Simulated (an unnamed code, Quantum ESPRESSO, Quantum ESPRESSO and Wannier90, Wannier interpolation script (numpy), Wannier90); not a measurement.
**Pt: intrinsic spin Hall effect**

Aim: the intrinsic spin Hall conductivity of Pt and its change with filling.

Calculated with Quantum ESPRESSO and Wannier90; PBE, plane waves, spinors with spin–orbit coupling; Wannier interpolation.

## Step 1: Starting point

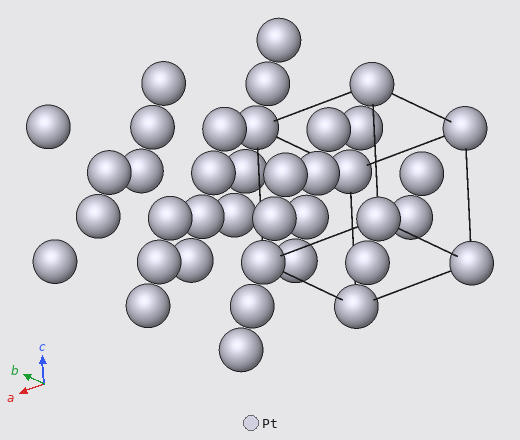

Start, viewed from a free direction; platinum light grey. 2×2×1 cells are drawn. This picture shows the conventional cell, with its axes. Some periodic images of atoms are drawn too.

The cell is taken from the Crystallography Open Database. 

## Step 2: Self-consistent run

A spin Hall current needs spin–orbit coupling here, so the states are spinors from the start. The run fixes the density and the energy scale for the windows of the Wannier step.

Input file scf.in:

```
&control
  calculation = 'scf', prefix = 'w', outdir = './tmp', pseudo_dir = './pseudo'
/
&system
  ibrav = 0, nat = 1, ntyp = 1
  ecutwfc = 71
  occupations = 'smearing', smearing = 'mp', degauss = 0.009996
  nbnd = 29
  noncolin = .true., lspinorb = .true.
/
&electrons
  conv_thr = 1e-09, mixing_beta = 0.4, mixing_mode = 'TF', electron_maxstep = 100
/
CELL_PARAMETERS angstrom
 0.00000000 1.96090000 1.96090000
 1.96090000 0.00000000 1.96090000
 1.96090000 1.96090000 0.00000000
ATOMIC_SPECIES
 Pt 1.0 Pt.upf
ATOMIC_POSITIONS crystal
 Pt 0.00000000 0.00000000 0.00000000
K_POINTS automatic
 9 9 9 0 0 0
```

Started as:

```bash
$ OMP_NUM_THREADS=1 mpirun -n 2 pw.x -nk 2 -in scf.in > scf.out
```

Output:

```text
[excerpt: banner, timings and solver notes left out]
Program PWSCF v.7.5 starts
     bravais-lattice index     =            0
     lattice parameter (alat)  =       5.2405  a.u.
     unit-cell volume          =     101.7637 (a.u.)^3
     number of atoms/cell      =            1
     number of atomic types    =            1
     number of electrons       =        18.00
     number of Kohn-Sham states=           29
     kinetic-energy cutoff     =      71.0000  Ry
     charge density cutoff     =     284.0000  Ry
     scf convergence threshold =      1.0E-09
     mixing beta               =       0.4000
     number of iterations used =            8  TF        mixing
     Exchange-correlation= PBE
                           (   1   4   3   4   0   0   0)
     Non magnetic calculation with spin-orbit
     celldm(1)=   5.240459  celldm(2)=   0.000000  celldm(3)=   0.000000
     celldm(4)=   0.000000  celldm(5)=   0.000000  celldm(6)=   0.000000
     crystal axes: (cart. coord. in units of alat)
               a(1) = (   0.000000   0.707107   0.707107 )
               a(2) = (   0.707107   0.000000   0.707107 )
               a(3) = (   0.707107   0.707107   0.000000 )
     reciprocal axes: (cart. coord. in units 2 pi/alat)
               b(1) = ( -0.707107  0.707107  0.707107 )
               b(2) = (  0.707107 -0.707107  0.707107 )
               b(3) = (  0.707107  0.707107 -0.707107 )
     PseudoPot. # 1 for Pt read from file:
     ./pseudo/Pt.upf
     Pseudo is Norm-conserving + core correction, Zval = 18.0
     Generated using ONCVPSP code by D. R. Hamann
     atomic species   valence    mass     pseudopotential
     Pt               18.00     1.00000     Pt( 1.00)
     48 Sym. Ops., with inversion, found
   Cartesian axes
     site n.     atom                  positions (alat units)
         1        Pt     tau(   1) = (   0.0000000   0.0000000   0.0000000  )
     number of k points=    35  Methfessel-Paxton smearing, width (Ry)=  0.0100
                       cart. coord. in units 2pi/alat
        k(    1) = (   0.0000000   0.0000000   0.0000000), wk =   0.0013717
        k(    2) = (   0.0785674   0.0785674  -0.0785674), wk =   0.0109739
        k(    3) = (   0.1571348   0.1571348  -0.1571348), wk =   0.0109739
        k(    4) = (   0.2357023   0.2357023  -0.2357023), wk =   0.0109739
        k(    5) = (   0.3142697   0.3142697  -0.3142697), wk =   0.0109739
        k(    6) = (   0.1571348   0.0000000  -0.0000000), wk =   0.0082305
        k(    7) = (   0.2357023   0.0785674  -0.0785674), wk =   0.0329218
        k(    8) = (   0.3142697   0.1571348  -0.1571348), wk =   0.0329218
[... cut ...]
    23.4309  23.4309  28.6210  28.6210  30.4256  30.4256  35.0940  35.0940
    38.4393  38.4393  44.0236  44.0236  48.9180
          k =-0.0000-0.3143 0.4714 (  1032 PWs)   bands (ev):
   -74.7220 -74.7220 -40.0284 -40.0284 -25.1952 -25.1952 -25.0067 -25.0067
    18.2426  18.2426  18.5502  18.5502  18.8057  18.8057  21.6279  21.6279
    22.7002  22.7002  26.5279  26.5279  33.3894  33.3894  35.1049  35.1049
    39.8283  39.8283  44.7815  44.7815  46.8763
          k =-0.0786-0.5500 0.7071 (  1037 PWs)   bands (ev):
   -74.7167 -74.7167 -40.0446 -40.0446 -25.2378 -25.2378 -25.0432 -25.0432
    16.9902  16.9902  17.3679  17.3679  21.3136  21.3136  22.9720  22.9720
    23.9998  23.9998  27.0940  27.0940  32.2782  32.2782  34.6330  34.6330
    36.2147  36.2147  45.5988  45.5988  46.6254
          k =-0.0000-0.4714 0.6285 (  1022 PWs)   bands (ev):
   -74.7156 -74.7156 -40.0469 -40.0469 -25.2267 -25.2267 -25.0683 -25.0683
    17.3912  17.3912  17.9436  17.9436  20.3896  20.3896  22.2442  22.2442
    23.9574  23.9574  29.6782  29.6782  30.4552  30.4552  33.6120  33.6120
    36.5972  36.5972  45.5068  45.5068  49.4214
          k =-0.0786-0.3928 0.7071 (  1033 PWs)   bands (ev):
   -74.7162 -74.7162 -40.0458 -40.0458 -25.2118 -25.2118 -25.0782 -25.0782
    17.8747  17.8747  18.5176  18.5176  19.2475  19.2475  21.8506  21.8506
    23.9260  23.9260  29.2521  29.2521  31.9293  31.9293  33.0578  33.0578
    36.3904  36.3904  47.1983  47.1983  47.5278
     the Fermi energy is    23.6312 ev
!    total energy              =    -261.62912023 Ry
     estimated scf accuracy    <          9.3E-11 Ry
     smearing contrib. (-TS)   =       0.00010313 Ry
     internal energy E=F+TS    =    -261.62922336 Ry
     The total energy is F=E-TS. E is the sum of the following terms:
     one-electron contribution =     -51.50045362 Ry
     hartree contribution      =      38.02956519 Ry
     xc contribution           =     -47.71714312 Ry
     ewald contribution        =    -200.44119181 Ry
     convergence has been achieved in   9 iterations
     XML data file, charge density, pseudopotentials, collected wavefunctions
     Called by init_run:
     Called by electrons:
     Called by c_bands:
     Called by *egterg:
     Called by h_psi:
                                        0.00s GPU  (     608 calls)
     General routines
     Parallel routines
=------------------------------------------------------------------------------=
   JOB DONE.
=------------------------------------------------------------------------------=
=------------------------------------------------------------------------------=
   JOB DONE.
=------------------------------------------------------------------------------=
```

Elapsed: 20 s, on 2 MPI ranks of Arm Neoverse V1, shared host.

This step gave:

| Property | Result |
| --- | --- |
| Fermi energy | 23.63 eV |

The run, held to time reversal, converged; its Fermi energy lies at 23.63 eV on this program's zero.

## Step 3: Reference path

A path that lies mostly off the mesh serves as the test of the interpolation.

Input file bands.in:

```
&control
  calculation = 'bands', prefix = 'w', outdir = './tmp', pseudo_dir = './pseudo', verbosity = 'low'
/
&system
  ibrav = 0, nat = 1, ntyp = 1
  ecutwfc = 71
  occupations = 'smearing', smearing = 'mp', degauss = 0.009996
  nbnd = 29
  noncolin = .true., lspinorb = .true.
/
&electrons
  conv_thr = 1e-09, mixing_beta = 0.4, mixing_mode = 'TF', electron_maxstep = 100, diago_full_acc = .true.
/
CELL_PARAMETERS angstrom
 0.00000000 1.96090000 1.96090000
 1.96090000 0.00000000 1.96090000
 1.96090000 1.96090000 0.00000000
ATOMIC_SPECIES
 Pt 1.0 Pt.upf
ATOMIC_POSITIONS crystal
 Pt 0.00000000 0.00000000 0.00000000
K_POINTS crystal_b
6
 0.00000000 0.00000000 0.00000000 10
 0.50000000 0.00000000 0.50000000 10
 0.62500000 0.25000000 0.62500000 10
 0.37500000 0.37500000 0.75000000 10
 0.00000000 0.00000000 0.00000000 10
 0.50000000 0.50000000 0.50000000 10
```

Started as:

```bash
$ OMP_NUM_THREADS=1 mpirun -n 2 pw.x -nk 2 -in bands.in > bands.out
```

Output:

```text
[excerpt: banner, timings and solver notes left out]
[banner, memory and clock lines left out]
     bravais-lattice index     =            0
     lattice parameter (alat)  =       5.2405  a.u.
     unit-cell volume          =     101.7637 (a.u.)^3
     number of atoms/cell      =            1
     number of atomic types    =            1
     number of electrons       =        18.00
     number of Kohn-Sham states=           29
     kinetic-energy cutoff     =      71.0000  Ry
     charge density cutoff     =     284.0000  Ry
     Exchange-correlation= PBE
[...]
23.3476  23.3476  23.9289  23.9289  30.1116  30.1116  37.8635  37.8635
    42.0142  42.0142  43.3536  43.3536  51.2051
          k = 0.3536 0.3536 0.3536 (  1056 PWs)   bands (ev):
   -74.7268 -74.7268 -40.0157 -40.0157 -25.2420 -25.2420 -24.8879 -24.8879
    16.2212  16.2212  19.1879  19.1879  20.1895  20.1895  22.9790  22.9790
    23.3676  23.3676  24.0207  24.0207  29.5373  29.5373  37.7526  37.7526
    41.7776  41.7776  43.1145  43.1145  51.4856
     XML data file, pseudopotentials, collected wavefunctions
                                        0.00s GPU  (     844 calls)
                                        0.00s GPU  (     844 calls)
```

The job ended after 18 s (2 MPI ranks; 36 s of CPU time).

## Step 4: States on the Wannier mesh

This interface needs every point of a uniform mesh, without symmetry, and many empty states for the outer window.

Input file nscf.in:

```
&control
  calculation = 'nscf', prefix = 'w', outdir = './tmp', pseudo_dir = './pseudo', verbosity = 'low'
/
&system
  ibrav = 0, nat = 1, ntyp = 1
  ecutwfc = 71
  occupations = 'smearing', smearing = 'mp', degauss = 0.009996
  nbnd = 46
  noncolin = .true., lspinorb = .true.
  nosym = .true., noinv = .true.
/
&electrons
  conv_thr = 1e-09, mixing_beta = 0.4, mixing_mode = 'TF', electron_maxstep = 100, diago_full_acc = .true.
/
CELL_PARAMETERS angstrom
 0.00000000 1.96090000 1.96090000
 1.96090000 0.00000000 1.96090000
 1.96090000 1.96090000 0.00000000
ATOMIC_SPECIES
 Pt 1.0 Pt.upf
ATOMIC_POSITIONS crystal
 Pt 0.00000000 0.00000000 0.00000000
K_POINTS crystal
216
 0.0000000000 0.0000000000 0.0000000000 0.00462963
 0.0000000000 0.0000000000 0.1666666667 0.00462963
 0.0000000000 0.0000000000 0.3333333333 0.00462963
 ... (the rest of the uniform mesh)
```

Started as:

```bash
$ OMP_NUM_THREADS=1 mpirun -n 2 pw.x -nk 2 -in nscf.in > nscf.out
```

Output:

```text
[excerpt: banner, timings and solver notes left out]
[banner, memory and clock lines left out]
     bravais-lattice index     =            0
     lattice parameter (alat)  =       5.2405  a.u.
     unit-cell volume          =     101.7637 (a.u.)^3
     number of atoms/cell      =            1
     number of atomic types    =            1
     number of electrons       =        18.00
     number of Kohn-Sham states=           46
     kinetic-energy cutoff     =      71.0000  Ry
     charge density cutoff     =     284.0000  Ry
[...]
Dense  grid:     8291 G-vectors     FFT dimensions: (  30,  30,  30)
     The potential is recalculated from file :
     ./tmp/w.save/charge-density
     Starting wfcs are   20 randomized atomic wfcs +   26 random wfcs
     Band Structure Calculation
     End of band structure calculation
     Number of k-points >= 100: set verbosity='high' to print the bands.
     the Fermi energy is    23.6423 ev
     (compare with:    23.6312 eV, computed in scf)
     XML data file, pseudopotentials, collected wavefunctions
                                        0.00s GPU  (    3603 calls)
                                        0.00s GPU  (    3603 calls)
```

The job ended after 2.3 min (2 MPI ranks).

## Step 5: Overlaps, projections and spin matrices

Overlaps between neighbouring points give spreads and the position operator; the spin matrices serve the spin current.

Input file pw2wan.in:

```
&inputpp
  outdir = './tmp', prefix = 'w', seedname = 'w'
  write_mmn = .true., write_amn = .true., write_spn = .true., spn_formatted = .true.
/
```

Started as:

```bash
$ OMP_NUM_THREADS=1 mpirun -n 2 pw2wannier90.x -in pw2wan.in > pw2wannier90.out
```

Output:

```text
[excerpt: banner, timings and solver notes left out]
[banner, memory and clock lines left out]
     Reading nscf_save data
     ./tmp/w.save/
     IMPORTANT: XC functional enforced from input :
     Exchange-correlation= PBE
                           (   1   4   3   4   0   0   0)
     Any further DFT definition will be discarded
     Please, verify this is what you really want
     Reading collected, re-writing distributed wavefunctions
      Spin CASE ( non-collinear )
  Wannier mode is: standalone
  -----------------
  *** Reading nnkp
  -----------------
[...]
0.000000    0.000000    0.000000  1  1  1    1.000000
[... cut ...]
  *** Compute  A projections
  Number of local k points =      216
  AMN calculated
  ---------------
  *** Compute  M
  ---------------
  Number of local k points =      216
  MMN calculated
  ------------------
  *** Compute  Spin
  ------------------
  Number of local k points =      216
  SPIN calculated
  *** Orbital terms are not computed
  *** SHC terms are not computed
  ----------------
  *** Write bands
  ----------------
  *** Plot info is not printed
  *** Parity info is not printed
  ------------
  *** Stop pp
  ------------
     Internal routines:
     Internal routines:
```

Elapsed: 36 s, on 2 MPI ranks.

## Step 6: Wannier90

The subspace is chosen for smoothness across the zone with the frozen states kept; with no localisation steps the functions are the projections of the trial orbitals on that subspace.

Input file w.win:

```
num_wann = 18
num_bands = 38
exclude_bands = 1-8
dis_win_max = 64.78
dis_froz_max = 26.63
dis_num_iter = 100
dis_conv_tol = 1e-7
dis_mix_ratio = 0.8
num_iter = 0
conv_tol = 1e-6
conv_window = 4
num_print_cycles = 50
guiding_centres = true
spinors = true
spn_formatted = true
write_u_matrices = true
begin projections
f=0.000000,0.000000,0.000000:s;p;d
end projections
begin unit_cell_cart
ang
 0.00000000 1.96090000 1.96090000
 1.96090000 0.00000000 1.96090000
 1.96090000 1.96090000 0.00000000
end unit_cell_cart
begin atoms_frac
Pt 0.00000000 0.00000000 0.00000000
end atoms_frac
mp_grid = 6 6 6
begin kpoints
 0.0000000000 0.0000000000 0.0000000000
 0.0000000000 0.0000000000 0.1666666667
 0.0000000000 0.0000000000 0.3333333333
 ... (the rest of the uniform mesh)
end kpoints
```

Started as:

```bash
$ OMP_NUM_THREADS=1 mpirun -n 2 wannier90.x w > wannier90.out
```

Output:

```text
[excerpt: banners, tables of k-points and intermediate centres left out]
                                    SYSTEM
                                    ------
                              Lattice Vectors (Ang)
                    a_1     0.000000   1.960900   1.960900
                    a_2     1.960900   0.000000   1.960900
                    a_3     1.960900   1.960900   0.000000
                   Unit Cell Volume:      15.07983  (Ang^3)
                        Reciprocal-Space Vectors (Ang^-1)
                    b_1    -1.602118   1.602118   1.602118
                    b_2     1.602118  -1.602118   1.602118
                    b_3     1.602118   1.602118  -1.602118
 *----------------------------------------------------------------------------*
 |   Site       Fractional Coordinate          Cartesian Coordinate (Ang)     |
 +----------------------------------------------------------------------------+
 | pt   1   0.00000   0.00000   0.00000   |    0.00000   0.00000   0.00000    |
 *----------------------------------------------------------------------------*
                                ------------
                                K-POINT GRID
                                ------------
             Grid size =  6 x  6 x  6      Total points =  216
 *---------------------------------- MAIN ------------------------------------*
 |  Number of Wannier Functions               :                18             |
 |  Number of Objective Wannier Functions     :                18             |
 |  Number of input Bloch states              :                38             |
 |  Output verbosity (1=low, 5=high)          :                 1             |
[... cut ...]
 |  Iter     Omega_I(i-1)      Omega_I(i)      Delta (frac.)    Time   |<-- DIS
 +---------------------------------------------------------------------+<-- DIS
[... further iterations ...]
             <<<      Delta < 1.000E-07  over  3 iterations     >>>
             <<< Disentanglement convergence criteria satisfied >>>
        Final Omega_I    14.10033173 (Ang^2)
 +----------------------------------------------------------------------------+
 Writing checkpoint file w.chk... done
 *------------------------------- WANNIERISE ---------------------------------*
[... further iterations ...]
 | Iter  Delta Spread     RMS Gradient      Spread (Ang^2)  |<-- CONV
 +--------------------------------------------------------------------+<-- CONV
 Initial State
      0     0.243E+02     0.0000000000       24.2619652370  <-- CONV
 Final State
  WF centre and spread    1  (  0.000000, -0.000000, -0.000000 )     1.85268995
  WF centre and spread    2  ( -0.000000, -0.000000,  0.000000 )     1.85268994
  WF centre and spread    3  ( -0.000000,  0.000000,  0.000000 )     2.05634597
  WF centre and spread    4  (  0.000000,  0.000000, -0.000000 )     2.05634597
  WF centre and spread    5  (  0.000000, -0.000000,  0.000000 )     2.05640105
  WF centre and spread    6  ( -0.000000, -0.000000,  0.000000 )     2.05640105
  WF centre and spread    7  (  0.000000, -0.000000, -0.000000 )     2.05640105
  WF centre and spread    8  ( -0.000000,  0.000000, -0.000000 )     2.05640105
  WF centre and spread    9  ( -0.000000,  0.000000,  0.000000 )     0.83683837
  WF centre and spread   10  ( -0.000000, -0.000000, -0.000000 )     0.83683837
  WF centre and spread   11  ( -0.000000,  0.000000,  0.000000 )     0.81182240
  WF centre and spread   12  (  0.000000,  0.000000,  0.000000 )     0.81182240
  WF centre and spread   13  (  0.000000,  0.000000, -0.000000 )     0.81182240
  WF centre and spread   14  (  0.000000,  0.000000, -0.000000 )     0.81182240
  WF centre and spread   15  ( -0.000000,  0.000000, -0.000000 )     0.83683884
  WF centre and spread   16  ( -0.000000, -0.000000, -0.000000 )     0.83683884
  WF centre and spread   17  (  0.000000, -0.000000,  0.000000 )     0.81182259
  WF centre and spread   18  ( -0.000000, -0.000000,  0.000000 )     0.81182259
  Sum of centres and spreads (  0.000000, -0.000000, -0.000000 )    24.26196524
         Spreads (Ang^2)       Omega I      =    14.100331734
        ================       Omega D      =     0.001628294
                               Omega OD     =    10.160005209
    Final Spread (Ang^2)       Omega Total  =    24.261965237
 Writing checkpoint file w.chk... done
 *---------------------------------------------------------------------------*
 |                               PLOTTING                                    |
 *---------------------------------------------------------------------------*
 All done: wannier90 exiting
```

Numbers from this step:

```yaml
gauge_invariant_spread: 14.10 Å²
diagonal_spread: 0.001628 Å²
off_diagonal_spread: 10.16 Å²
total_spread: 24.26 Å²
```

[end of part 1 of 2]

[Logs and program files are shortened in this print: banners, set-up blocks, solver, clock and traceback lines can be left out without a mark of their own.]

[Logs are printed without paths, hosts, clocks, repeated set-up lines and the standing remarks that a program may print on its own settings, such as how far it seeks lower states.]

[Hosts, paths, dates, database ids (printed as entryN), source tags and the programs' standing remarks are cut or masked in the printed files.]

[Where a cell is said to come from a database of computed structures, the database is the Materials Project.]

[Lattice constants of own cells that a recipe calls measured were typed without a cited source.]
